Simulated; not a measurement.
# Ge (Fd-3m, 2 atoms in the cell): free strain along [001] against strain, fitted and tested on a withheld row

System: Ge (Fd-3m, 2 atoms in the cell), 2 Ge in the cell. From the study “Ge (Fd-3m, 2 atoms in the cell): modes against biaxial strain in the (001) plane”.

Method: DFT LDA, scalar-relativistic, plane waves, PAW; PAW set soft_1. Settings shared by all rows: cutoff 420 eV, Gaussian occupations. At strain (%) -4, 2, 3 and 4 the gap on the mesh is under 0.05 eV, where mesh and smearing no longer suit, so these members are left out. The PAW files were made for PBE; the program adapts parts of them to the functional of the run, but their partial waves stay those of PBE, an approximation that was not tested in this session. Only the zone centre was solved, so an instability at another wavevector cannot show here. The k mesh is shifted off Γ, so the gap on the mesh misses a band edge that lies there.

Stress is positive in compression; energies are extrapolated to zero smearing, and E0 is that at rest; members with a gap under 0.05 eV are left out; the edges not held and the atoms are relaxed in each cell; all runs use 12×12×12 k points and Gaussian smearing of 0.015 eV.

Computed values, one withheld:

| strain (%) | free strain along [001] (%) |
| --- | --- |
| -3 | 2.276 |
| -2 | ? |
| -1 | 0.761 |
| 0 | 0.000 |
| 1 | -0.769 |

Q: What free strain along [001] should the row at strain = -2 % hold? Fit a suitable law to the other rows.

**Law.** A free edge answers a strain in proportion at first, so a parabola holds the ratio and its change. In symbols, y = c0 + c1 x + c2 x², both in %, with free strain along [001] in %.

**Fit.** Least squares on 4 rows gives c0 = -0.0012364, c1 = -0.76523 and c2 = -0.0020682.

| strain (%) | computed | fit | computed − fit |
| --- | --- | --- | --- |
| -3 | 2.276 | 2.2758 | 0.0002 |
| -1 | 0.761 | 0.7619 | -0.0009 |
| 0 | 0.000 | -0.0012 | 0.0012 |
| 1 | -0.769 | -0.7685 | -0.0005 |

At zero strain the ratio is −c1 = 0.765, which for a (001) plane of a cubic crystal is 2 C12/C11.

**Prediction.** At strain = -2 % the law predicts 1.5210 %. The computed value is 1.520 %, 0.0010 below the prediction (0.1 % of it). The row lies between fitted rows, so this is an interpolation.

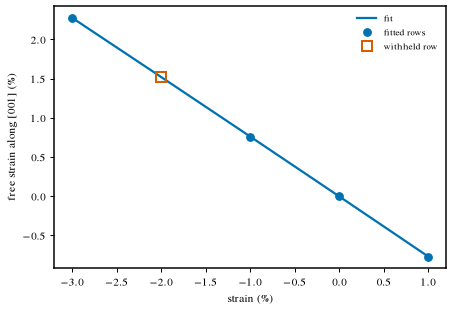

The rows, the fitted law and the withheld row.

Wall times in the study that this comes from, which may hold more runs than are used here (LDA, Ge, 2 atoms, cutoff 420 eV), all on 4 threads of Arm Neoverse V2, shared host:

| run | k-mesh | runs | wall time |
| --- | --- | --- | --- |
| cell relaxation | 14×14×14 | 1 | 3.9 s |
| cell relaxation | 12×12×12 | 5 | 5.3 to 17 s each |
| DFPT phonons | 12×12×12 | 5 | 15 to 43 s each |

[Hosts, paths, dates, database ids (printed as entryN), source tags and the programs' standing remarks are cut or masked in the printed files.]
